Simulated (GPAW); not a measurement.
# What local fields do to MgS

Niningerite (MgS), cubic, space group Fm3̄m (No. 225), with a = 5.203 Å. The response was computed with LDA in GPAW, with local fields in the random-phase approximation (RPA), on a mesh of 16 × 16 × 16 k-points, with Lorentzian lines of 0.20 eV full width, widened afterwards by a Gaussian of 0.31 eV to dampen the ripples of the k-mesh.

The dashed curve comes from the same bands and matrix elements, but takes the inner field as uniform.

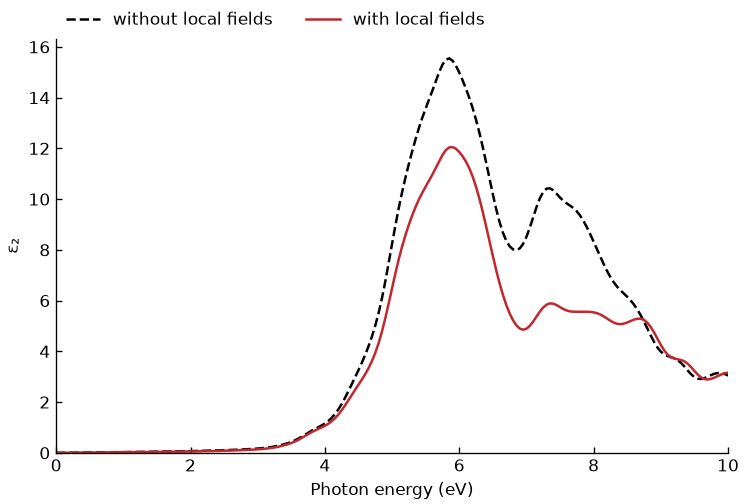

Local fields take the electrons' dielectric constant ε∞ from 6.07 to 5.18, a change of −14.5 %. Over the range shown they shrink the area under ε₂ by 24 %. The tallest peak of ε₂ stays near 5.9 eV while its height goes from 15.5 to 12.1.

Small bumps, above all near the onset, can be left over from the k-mesh. Excitons are missing, so measured absorption is stronger near its onset. The smallest gap of all, 2.57 eV on the mesh, is indirect; the weak absorption that sets in there needs phonons and is missing here. LDA as a rule gives too small gaps, so direct absorption probably starts at a higher energy in the real crystal.

Wall times in the study that this comes from, which may hold more runs than are used here (GPAW, LDA, MgS, 2 atoms, cutoff 450 eV), all on 1 thread of Arm Neoverse V2, shared host:

| run | k-mesh | local-field cutoff | wall time |
| --- | --- | --- | --- |
| SCF | 7×7×7 | – | 3.4 s |
| states at fixed density | 16×16×16 | – | 47 s |
| dielectric function | 16×16×16 | 60 eV | 5.2 s |

Each time is that of one step. Some steps read the files of earlier runs, which need not all be listed here.
